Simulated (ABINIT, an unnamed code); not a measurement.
# CdSe (F-43m): G0W0 with ABINIT, start to end, part 2 of 3

How does a plane-wave GW calculation on CdSe (F-43m) run from the first input to the gap?

ABINIT 10.8.3; PBE and many-body steps on it, plane waves. Known limits of the many-body steps: not at the basis limit; mesh may overstate the screening; no spin-orbit coupling; coarse k mesh.

So far. Step 2 (Ground state): The gap is direct, at Γ.

## Step 3: Bands along the symmetry lines

Level of this step: DFT, PBE, plane waves, norm-conserving pseudopotentials (ABINIT).

The cheap functional maps the bands first; the places of the edges decide which points the dearer methods must see.

Contents of run.abi:

```
acell 3*1.0 Angstrom
rprim 
  0.000000000000 3.025000000000 3.025000000000
  3.025000000000 0.000000000000 3.025000000000
  3.025000000000 3.025000000000 0.000000000000
ntypat 2
znucl 48 34
natom 2
typat 1 2
xred 
  0.000000000000 0.000000000000 0.000000000000
  0.750000000000 0.750000000000 0.750000000000
pp_dirpath "pseudos"
pseudos "Cd.upf, Se.upf"
ecut 48
iscf -2
irdden 1
kptopt 0
nkpt 50
kpt 
  0.00000000 0.00000000 0.00000000
  -0.06250000 -0.06250000 0.00000000
  -0.12500000 -0.12500000 0.00000000
  -0.18750000 -0.18750000 0.00000000
  -0.25000000 -0.25000000 0.00000000
  -0.31250000 -0.31250000 0.00000000
  -0.37500000 -0.37500000 0.00000000
  -0.43750000 -0.43750000 0.00000000
  -0.50000000 -0.50000000 0.00000000
  -0.48437500 -0.48437500 0.03125000
  -0.46875000 -0.46875000 0.06250000
  -0.45312500 -0.45312500 0.09375000
  -0.43750000 -0.43750000 0.12500000
  -0.42187500 -0.42187500 0.15625000
  -0.40625000 -0.40625000 0.18750000
  -0.39062500 -0.39062500 0.21875000
  -0.37500000 -0.37500000 0.25000000
  -0.37500000 0.00000000 0.37500000
  -0.32812500 0.00000000 0.32812500
  -0.28125000 0.00000000 0.28125000
  -0.23437500 0.00000000 0.23437500
  -0.18750000 0.00000000 0.18750000
  -0.14062500 0.00000000 0.14062500
  -0.09375000 0.00000000 0.09375000
  -0.04687500 0.00000000 0.04687500
  0.00000000 0.00000000 0.00000000
  0.00000000 0.00000000 0.06250000
  0.00000000 0.00000000 0.12500000
  0.00000000 0.00000000 0.18750000
  0.00000000 0.00000000 0.25000000
  0.00000000 0.00000000 0.31250000
  0.00000000 0.00000000 0.37500000
  0.00000000 0.00000000 0.43750000
  -0.00000000 -0.00000000 0.50000000
  -0.06250000 -0.03125000 0.46875000
  -0.12500000 -0.06250000 0.43750000
  -0.18750000 -0.09375000 0.40625000
  -0.25000000 -0.12500000 0.37500000
  -0.31250000 -0.15625000 0.34375000
  -0.37500000 -0.18750000 0.31250000
  -0.43750000 -0.21875000 0.28125000
  -0.50000000 -0.25000000 0.25000000
  -0.50000000 -0.28125000 0.21875000
  -0.50000000 -0.31250000 0.18750000
  -0.50000000 -0.34375000 0.15625000
  -0.50000000 -0.37500000 0.12500000
  -0.50000000 -0.40625000 0.09375000
  -0.50000000 -0.43750000 0.06250000
  -0.50000000 -0.46875000 0.03125000
  -0.50000000 -0.50000000 0.00000000
istwfk *1
nband 29
nbdbuf 2
tolwfr 1e-08
nstep 40
prtwf 0
prtvol 0
indata_prefix "in"
outdata_prefix "out"
tmpdata_prefix "tmp"
```

Command:

```bash
> OMP_NUM_THREADS=1 mpirun -n 4 abinit run.abi > log
```

Numbers of over 12 decimals in the logs are rounded to 6 here.

What it wrote:

```text
.Version 10.8.3 of ABINIT. v10.8.2 released Aug 2026.

 Symmetries : space group F-4 3 m (#216); Bravais cF (face-center cubic)
[... echo of the input left out ...]
== DATASET  1 ==================================================================
-   mpi_nproc: 4, omp_nthreads: 1 (-1 if OMP is not activated)

--- !DatasetInfo
iteration_state: {dtset: 1, }
dimensions: {natom: 2, nkpt: 50, mband: 29, nsppol: 1, nspinor: 1, nspden: 1, mpw: 5961, }
cutoff_energies: {ecut:  48.0, pawecutdg:  -1.0, }
electrons: {nelect:   4.40000000E+01, charge:   0.00000000E+00, occopt:   1.00000000E+00, tsmear:   1.00000000E-02, }

 Real(R)+Recip(G) space primitive vectors, cartesian coordinates (Bohr,Bohr^-1):
 R(1)=  0.0000000  5.7164215  5.7164215  G(1)= -0.0874673  0.0874673  0.0874673
 R(2)=  5.7164215  0.0000000  5.7164215  G(2)=  0.0874673 -0.0874673  0.0874673
 R(3)=  5.7164215  5.7164215  0.0000000  G(3)=  0.0874673  0.0874673 -0.0874673
 Unit cell volume ucvol=  3.7359644E+02 bohr^3
 Angles (23,13,12)=  6.00000000E+01  6.00000000E+01  6.00000000E+01 degrees

 getcut: wavevector=  0.0000  0.0000  0.0000  ngfft=  54  54  54
         ecut(hartree)=     48.000   => boxcut(ratio)=   2.14248

--- Pseudopotential description ------------------------------------------------
- Cd Generated using ONCVPSP code by D. R. Hamann
- 48.00000  20.00000  171031                  znucl, zion, pspdat
12 -101130 2 -1 1368                          pspcod,pspxc,lmax,lloc,mmax
     nproj     2     2     2
  pspatm : epsatm=   19.67729986
         --- l  ekb(1:nproj) -->
             0   19.509009    1.513170
             1   10.238708    1.182974
             2    0.797507    0.093141
 pspatm: atomic psp has been read  and splines computed

- Se Generated using ONCVPSP code by D. R. Hamann
- 34.00000  24.00000  171031                  znucl, zion, pspdat
12 -101130 2 -1 1214                          pspcod,pspxc,lmax,lloc,mmax
     nproj     2     2     2
  pspatm : epsatm=   25.39064422
         --- l  ekb(1:nproj) -->
[...]
pspatm: atomic psp has been read  and splines computed

--------------------------------------------------------------------------------

================================================================================
 prteigrs : about to open file out_EIG
 Non-SCF case, kpt    1 (  0.00000  0.00000  0.00000), residuals and eigenvalues=
  9.65E-09  2.82E-09  9.07E-09  9.11E-09  9.47E-09  4.56E-09  5.15E-09  7.93E-09
  4.30E-09  6.68E-09  4.94E-09  5.62E-09  5.05E-09  4.44E-09  1.41E-09  7.51E-09
  3.58E-09  4.95E-09  8.39E-09  4.75E-09  1.25E-09  3.04E-09  4.23E-09  3.91E-09
  1.72E-09  2.87E-09  4.30E-09  1.19E-06  1.01E-05
 -7.4242E+00 -5.1997E+00 -5.1997E+00 -5.1997E+00 -3.5526E+00 -2.1212E+00
 -2.1212E+00 -2.1212E+00 -1.5309E+00 -1.5309E+00 -1.5309E+00 -1.5308E+00
 -1.5308E+00 -2.8021E-01 -1.0771E-01 -1.0771E-01 -1.0771E-01 -9.3340E-02
[...]
3.50E-09  8.87E-09  2.54E-09  8.31E-08  5.13E-06
[...]
Non-SCF case, kpt    3 ( -0.12500 -0.12500  0.00000), residuals and eigenvalues=
[...]
Non-SCF case, kpt   49 ( -0.50000 -0.46875  0.03125), residuals and eigenvalues=
[...]
Non-SCF case, kpt   50 ( -0.50000 -0.50000  0.00000), residuals and eigenvalues=
[...]
-1.5308E+00 -2.6145E-01 -1.0053E-01 -9.7635E-02 -9.7635E-02 -9.1081E-02
 -7.9576E-02  3.3463E-02  1.1596E-01  1.1596E-01  3.0050E-01  3.2494E-01
[...]
--- !ResultsGS
iteration_state: {dtset: 1, }
comment   : Summary of ground state results
lattice_vectors:
- [  0.0000000,   5.7164215,   5.7164215, ]
- [  5.7164215,   0.0000000,   5.7164215, ]
- [  5.7164215,   5.7164215,   0.0000000, ]
lattice_lengths: [   8.08424,    8.08424,    8.08424, ]
lattice_angles: [ 60.000,  60.000,  60.000, ] # degrees, (23, 13, 12)
lattice_volume:   3.7359644E+02
convergence: {deltae:  0.000E+00, res2:  0.000E+00, residm:  9.992E-09, diffor:  0.000E+00, }
etotal    :  -5.13470223E+02
entropy   :   0.00000000E+00
fermie    :   1.85907650E-01
cartesian_stress_tensor: null
pressure_GPa: null
xred      :
- [  0.0000E+00,   0.0000E+00,   0.0000E+00, Cd]
- [  7.5000E-01,   7.5000E-01,   7.5000E-01, Se]
cartesian_forces: null
force_length_stats: {min: null, max: null, mean: null, }

 Integrated electronic density in atomic spheres:
 ------------------------------------------------
 Atom  Sphere_radius  Integrated_density
[...]
================================================================================

 ----iterations are completed or convergence reached----

 Mean square residual over all n,k,spin=   49.832E-10; max=  99.915E-10
 reduced coordinates (array xred) for    2 atoms
       0.000000000000      0.000000000000      0.000000000000
       0.750000000000      0.750000000000      0.750000000000

 cartesian coordinates (angstrom) at end:
    1      0.000000     0.000000     0.000000
    2      4.537500     4.537500     4.537500
 length scales=  1.889726125908  1.889726125908  1.889726125908 bohr
              =  1.000000000000  1.000000000000  1.000000000000 angstroms
 prteigrs : about to open file out_EIG
 Eigenvalues (hartree) for nkpt=  50  k points:
 kpt#   1, nband= 29, wtk=  1.00000, kpt=  0.0000  0.0000  0.0000 (reduced coord)
[...]
kpt#   2, nband= 29, wtk=  1.00000, kpt= -0.0625 -0.0625  0.0000 (reduced coord)
[...]
kpt#   3, nband= 29, wtk=  1.00000, kpt= -0.1250 -0.1250  0.0000 (reduced coord)
[...]
kpt#  49, nband= 29, wtk=  1.00000, kpt= -0.5000 -0.4687  0.0313 (reduced coord)
[...]
0.52092    0.55801    0.56575    0.64280    0.67685
 kpt#  50, nband= 29, wtk=  1.00000, kpt= -0.5000 -0.5000  0.0000 (reduced coord)
[...]
-1.53092   -1.53090   -1.53090   -1.53077   -1.53077   -0.26145   -0.10053   -0.09763
  -0.09763   -0.09108   -0.07958    0.03346    0.11596    0.11596    0.30050    0.32494
   0.52287    0.56518    0.56518    0.63979    0.68215

== END DATASET(S) ==============================================================
================================================================================

 -outvars: echo values of variables after computation  --------
            nband          29
             nkpt          50
          spgroup         216
 [... the other variables as echoed above ...]

 Calculation completed.
```

This step gave:

- gap: 0.6395 eV
- k of the valence top: 0, 0, 0
- k of the conduction bottom: 0, 0, 0
- least direct gap: 0.6395 eV

The gap is 0.639 eV, as in the run before at this level.

The electronic bands at the labelled points (eV, zero at the top of the highest filled band):

```csv
point,band 19,band 20,band 21,band 22,band 23,band 24,band 25,band 26
Γ,-7.60,0.00,0.00,0.00,0.64,5.95,5.95,5.95
X,-7.22,-4.15,-1.90,-1.90,3.12,3.78,9.17,10.32
U,-7.13,-4.09,-2.59,-1.56,3.72,5.20,8.30,8.65
jump to K,-7.13,-4.09,-2.59,-1.56,3.72,5.20,8.30,8.65
Γ,-7.60,0.00,0.00,0.00,0.64,5.95,5.95,5.95
L,-7.29,-4.48,-0.77,-0.77,2.42,6.46,6.46,7.45
W,-7.09,-4.06,-2.29,-2.27,5.11,5.22,6.51,7.61
X,-7.22,-4.15,-1.90,-1.90,3.12,3.78,9.17,10.32
```

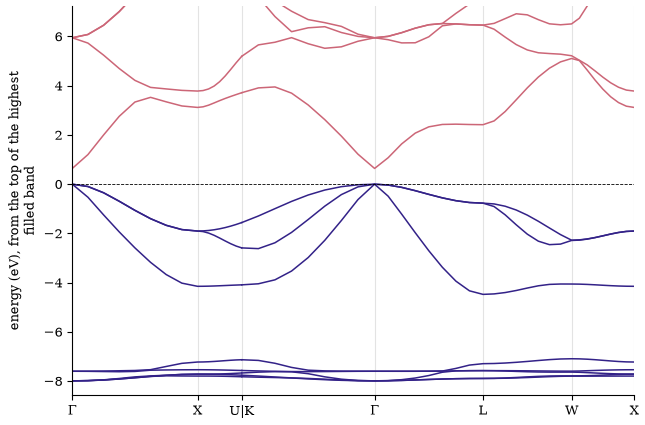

Electronic bands along the path; lines of filled and empty bands in two colours.

## Step 4: Empty states on the mesh, 4×4×4 mesh, 413 bands

The sums over transitions need many empty states on a uniform mesh; this step solves for them.

Contents of run.abi:

```
acell 3*1.0 Angstrom
rprim 
  0.000000000000 3.025000000000 3.025000000000
  3.025000000000 0.000000000000 3.025000000000
  3.025000000000 3.025000000000 0.000000000000
ntypat 2
znucl 48 34
natom 2
typat 1 2
xred 
  0.000000000000 0.000000000000 0.000000000000
  0.750000000000 0.750000000000 0.750000000000
pp_dirpath "pseudos"
pseudos "Cd.upf, Se.upf"
ecut 48
ngkpt 4 4 4
nshiftk 1
shiftk 0 0 0
kptopt 1
chksymbreak 0
iscf -2
irdden 1
istwfk *1
nband 413
nbdbuf 36
tolwfr 1e-09
nstep 60
prtvol 0
indata_prefix "in"
outdata_prefix "out"
tmpdata_prefix "tmp"
```

What it wrote:

```text
.Version 10.8.3 of ABINIT. v10.8.2 released Aug 2026.

 Symmetries : space group F-4 3 m (#216); Bravais cF (face-center cubic)
[... echo of the input left out ...]
== DATASET  1 ==================================================================
-   mpi_nproc: 4, omp_nthreads: 1 (-1 if OMP is not activated)

--- !DatasetInfo
iteration_state: {dtset: 1, }
dimensions: {natom: 2, nkpt: 8, mband: 413, nsppol: 1, nspinor: 1, nspden: 1, mpw: 5961, }
cutoff_energies: {ecut:  48.0, pawecutdg:  -1.0, }
electrons: {nelect:   4.40000000E+01, charge:   0.00000000E+00, occopt:   1.00000000E+00, tsmear:   1.00000000E-02, }

 Real(R)+Recip(G) space primitive vectors, cartesian coordinates (Bohr,Bohr^-1):
 R(1)=  0.0000000  5.7164215  5.7164215  G(1)= -0.0874673  0.0874673  0.0874673
 R(2)=  5.7164215  0.0000000  5.7164215  G(2)=  0.0874673 -0.0874673  0.0874673
 R(3)=  5.7164215  5.7164215  0.0000000  G(3)=  0.0874673  0.0874673 -0.0874673
 Unit cell volume ucvol=  3.7359644E+02 bohr^3
 Angles (23,13,12)=  6.00000000E+01  6.00000000E+01  6.00000000E+01 degrees

 getcut: wavevector=  0.0000  0.0000  0.0000  ngfft=  54  54  54
         ecut(hartree)=     48.000   => boxcut(ratio)=   2.14248

--- Pseudopotential description ------------------------------------------------
- Cd Generated using ONCVPSP code by D. R. Hamann
- 48.00000  20.00000  171031                  znucl, zion, pspdat
12 -101130 2 -1 1368                          pspcod,pspxc,lmax,lloc,mmax
     nproj     2     2     2
  pspatm : epsatm=   19.67729986
         --- l  ekb(1:nproj) -->
             0   19.509009    1.513170
             1   10.238708    1.182974
             2    0.797507    0.093141
 pspatm: atomic psp has been read  and splines computed

- Se Generated using ONCVPSP code by D. R. Hamann
- 34.00000  24.00000  171031                  znucl, zion, pspdat
12 -101130 2 -1 1214                          pspcod,pspxc,lmax,lloc,mmax
     nproj     2     2     2
  pspatm : epsatm=   25.39064422
         --- l  ekb(1:nproj) -->
[...]
pspatm: atomic psp has been read  and splines computed

--------------------------------------------------------------------------------

================================================================================
 prteigrs : about to open file out_EIG
 Non-SCF case, kpt    1 (  0.00000  0.00000  0.00000), residuals and eigenvalues=
  7.29E-11  3.77E-10  3.98E-10  2.40E-10  2.04E-10  1.95E-10  2.02E-10  2.56E-10
  2.76E-10  2.94E-10  5.27E-10  2.12E-10  4.16E-10  2.68E-11  1.59E-10  2.53E-10
  1.41E-10  1.27E-10  1.59E-10  8.43E-11  1.54E-10  1.04E-10  2.83E-10  1.70E-10
[...]
3.51E-04  4.11E-04  3.76E-04  6.70E-04  2.15E-03
 -7.4242E+00 -5.1997E+00 -5.1997E+00 -5.1997E+00 -3.5526E+00 -2.1212E+00
 -2.1212E+00 -2.1212E+00 -1.5309E+00 -1.5309E+00 -1.5309E+00 -1.5308E+00
 -1.5308E+00 -2.8021E-01 -1.0771E-01 -1.0771E-01 -1.0771E-01 -9.3340E-02
[...]
7.6618E+00  7.6618E+00  7.6620E+00  7.6664E+00  7.6664E+00  7.6666E+00
  7.6759E+00  7.6760E+00  7.6763E+00  7.6812E+00  7.6858E+00  7.6858E+00
  7.7644E+00  7.7662E+00  7.7674E+00  7.7696E+00  7.7767E+00
 prteigrs : prtvol=0 or 1, do not print more k-points.

--- !ResultsGS
iteration_state: {dtset: 1, }
comment   : Summary of ground state results
lattice_vectors:
- [  0.0000000,   5.7164215,   5.7164215, ]
- [  5.7164215,   0.0000000,   5.7164215, ]
- [  5.7164215,   5.7164215,   0.0000000, ]
lattice_lengths: [   8.08424,    8.08424,    8.08424, ]
lattice_angles: [ 60.000,  60.000,  60.000, ] # degrees, (23, 13, 12)
lattice_volume:   3.7359644E+02
convergence: {deltae:  0.000E+00, res2:  0.000E+00, residm:  9.963E-10, diffor:  0.000E+00, }
etotal    :  -5.13470223E+02
entropy   :   0.00000000E+00
fermie    :   1.85907650E-01
cartesian_stress_tensor: null
pressure_GPa: null
xred      :
- [  0.0000E+00,   0.0000E+00,   0.0000E+00, Cd]
- [  7.5000E-01,   7.5000E-01,   7.5000E-01, Se]
cartesian_forces: null
force_length_stats: {min: null, max: null, mean: null, }

 Integrated electronic density in atomic spheres:
 ------------------------------------------------
 Atom  Sphere_radius  Integrated_density
[...]
================================================================================

 ----iterations are completed or convergence reached----

 Mean square residual over all n,k,spin=   29.780E-11; max=  99.625E-11
 reduced coordinates (array xred) for    2 atoms
       0.000000000000      0.000000000000      0.000000000000
       0.750000000000      0.750000000000      0.750000000000

 cartesian coordinates (angstrom) at end:
    1      0.000000     0.000000     0.000000
    2      4.537500     4.537500     4.537500
 length scales=  1.889726125908  1.889726125908  1.889726125908 bohr
              =  1.000000000000  1.000000000000  1.000000000000 angstroms
 prteigrs : about to open file out_EIG
 Eigenvalues (hartree) for nkpt=   8  k points:
 kpt#   1, nband=413, wtk=  0.01563, kpt=  0.0000  0.0000  0.0000 (reduced coord)
[...]
7.54585    7.60178    7.60178    7.60178    7.66179    7.66181    7.66195    7.66642
   7.66644    7.66659    7.67592    7.67602    7.67627    7.68123    7.68575    7.68580
   7.76442    7.76616    7.76740    7.76957    7.77666
 prteigrs : prtvol=0 or 1, do not print more k-points.

== END DATASET(S) ==============================================================
================================================================================

 -outvars: echo values of variables after computation  --------
            nband         413
             nkpt           8
          spgroup         216
 [... the other variables as echoed above ...]

 Calculation completed.
```

Numbers from this step:

| Quantity | Value |
| --- | --- |
| gap | 0.6395 eV |
| k of the valence top | 0, 0, 0 |
| k of the conduction bottom | 0, 0, 0 |
| least direct gap | 0.6395 eV |
| k points computed | 8 |
| lowest point of the top converged band, above the valence top | 189.4933 eV |

On this mesh the gap is 0.639 eV.

## Step 5: Screening, 4×4×4 mesh, 377 bands, screening to 272.1 eV

The RPA dielectric matrix is built and inverted for each q.

This step: RPA screening on PBE, plane waves, norm-conserving pseudopotentials.

run.abi: that of step 4 with these lines changed.

```diff
@@ -20,10 +20,11 @@
 chksymbreak 0
-iscf -2
-irdden 1
 istwfk *1
-nband 413
-nbdbuf 36
-tolwfr 1e-09
-nstep 60
-prtvol 0
+occopt 1
+irdwfk 1
+optdriver 3
+nband 377
+ecuteps 10
+inclvkb 2
+awtr 1
+symchi 1
 indata_prefix "in"
```

What it wrote:

```text
.Version 10.8.3 of ABINIT. v10.8.2 released Aug 2026.

 Symmetries : space group F-4 3 m (#216); Bravais cF (face-center cubic)
[... echo of the input left out ...]
== DATASET  1 ==================================================================
-   mpi_nproc: 4, omp_nthreads: 1 (-1 if OMP is not activated)

--- !DatasetInfo
iteration_state: {dtset: 1, }
dimensions: {natom: 2, nkpt: 8, mband: 377, nsppol: 1, nspinor: 1, nspden: 1, mpw: 5961, }
cutoff_energies: {ecut:  48.0, pawecutdg:  -1.0, }
electrons: {nelect:   4.40000000E+01, charge:   0.00000000E+00, occopt:   1.00000000E+00, tsmear:   1.00000000E-02, }

 SCREENING: Calculation of the susceptibility and dielectric matrices

 Based on a program developped by R.W. Godby, V. Olevano, G. Onida, and L. Reining.
 Incorporated in ABINIT by V. Olevano, G.-M. Rignanese, and M. Torrent.
.Using double precision arithmetic ; gwpc =  8

[... cell and pseudopotentials left out ...]
--------------------------------------------------------------------------------

 ==== K-mesh for the wavefunctions ====
 Number of points in the irreducible wedge :     8
[... list of points left out ...]
 Together with 24 symmetry operations and time-reversal symmetry
 yields    64 points in the full Brillouin Zone.

 ==== Q-mesh for the screening function ====
 Number of points in the irreducible wedge :     8
[... list of points left out ...]
 Together with 24 symmetry operations and time-reversal symmetry
 yields    64 points in the full Brillouin Zone.

 setmesh: FFT mesh size selected  =    40x   40x   40
          total number of points  =        64000

 vcoul_init : cutoff-mode = AUXILIARY_FUNCTION
 q-points for optical limit:   1
     1)      0.000010    0.000020    0.000030

- screening: taking advantage of time-reversal symmetry
- Maximum band index for partially occupied states nbvw = 22
- Remaining bands to be divided among processors   nbcw = 355
- Number of bands treated by each node ~88

 Number of electrons calculated from density =   44.0000; Expected =   44.0000
 average of density, n =  0.117774
 r_s =    1.2656
 omega_plasma =   33.1040 [eV]

 calculating chi0 at frequencies [eV] :
  1    0.000000E+00    0.000000E+00
  2    0.000000E+00    3.310401E+01

--------------------------------------------------------------------------------
  q-point number  1        q = ( 0.000000, 0.000000, 0.000000) [r.l.u.]
--------------------------------------------------------------------------------
[... chi0 elements left out ...]
 For q-point:  0.000010 0.000020 0.000030
  dielectric constant =  36.9554
  dielectric constant without local fields =  38.3353

  Average fulfillment of the sum rule on Im[epsilon] for q-point    1 :     75.28  [%]
[... wings left out ...]
  q-point number  2        q = ( 0.250000, 0.000000, 0.000000) [r.l.u.]
--------------------------------------------------------------------------------
[... chi0 elements left out ...]
  Average fulfillment of the sum rule on Im[epsilon] for q-point    2 :     81.34  [%]

 [... 6 further q-points ...]
```

Numbers from this step:

```
ε∞ with local fields, on this mesh, along the program's q direction : 36.96
the same without local fields                                       : 38.34
plasma frequency                                                    : 33.10 eV
plane waves in the screening matrix                                 : 537
```

Local fields lower ε∞ by 4 %.

(Part 2 of 3 ends here.)

[Paths, hosts, dates, memory and timing lines, banners, echoed tables and standing remarks are left out of the program output.]

[Logs are printed without paths, hosts, clocks, repeated set-up lines and the standing remarks that a program may print on its own settings, such as how far it seeks lower states.]

[Runs of the session that timed out or met a known fault of the program may be left out.]

[Hosts, paths, dates, database ids (printed as entryN), source tags and the programs' standing remarks are cut or masked in the printed files.]

[G0W0 gaps are taken among the corrected bands and points alone; a level outside them can change the order at an edge.]

[Where the unnamed code stands beside ABINIT at settings called matched, ABINIT's density can come from a denser mesh and the files from another edition; pairs whose starting gaps differed by over 0.03 eV were left out, so agreement reads better than it is.]
